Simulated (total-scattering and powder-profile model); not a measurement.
# Bi on a powder diffractometer, simulated

Bismuth, trigonal, space group R3̄m (No. 166), a = 4.535 Å and c = 11.814 Å. The scan is simulated, not measured: kinematic lines for Cu Kα₁ and Kα₂ radiation, an instrument's peak width, a microstrain of 0.02 %, a background and counting noise; each point is the mean of three steps.

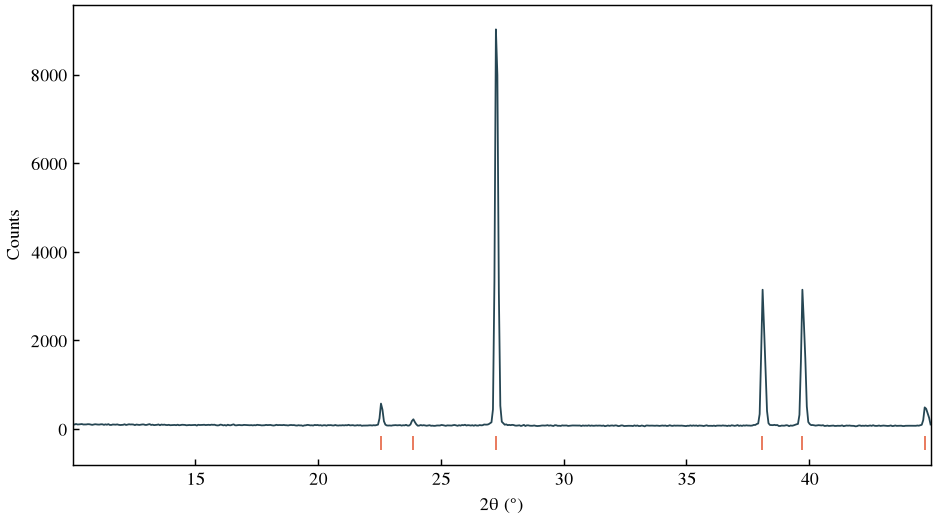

The ticks mark the lines that reach 0.4 % of the strongest; all five that reach 3 % of the strongest form maxima of their own. The highest peak, at 27.26°, is (012) with d = 3.271 Å. Kα₂ sets a second peak of half the height beside each line, 0.10° higher for (110) at 39.7°, where a line is 0.11° wide.
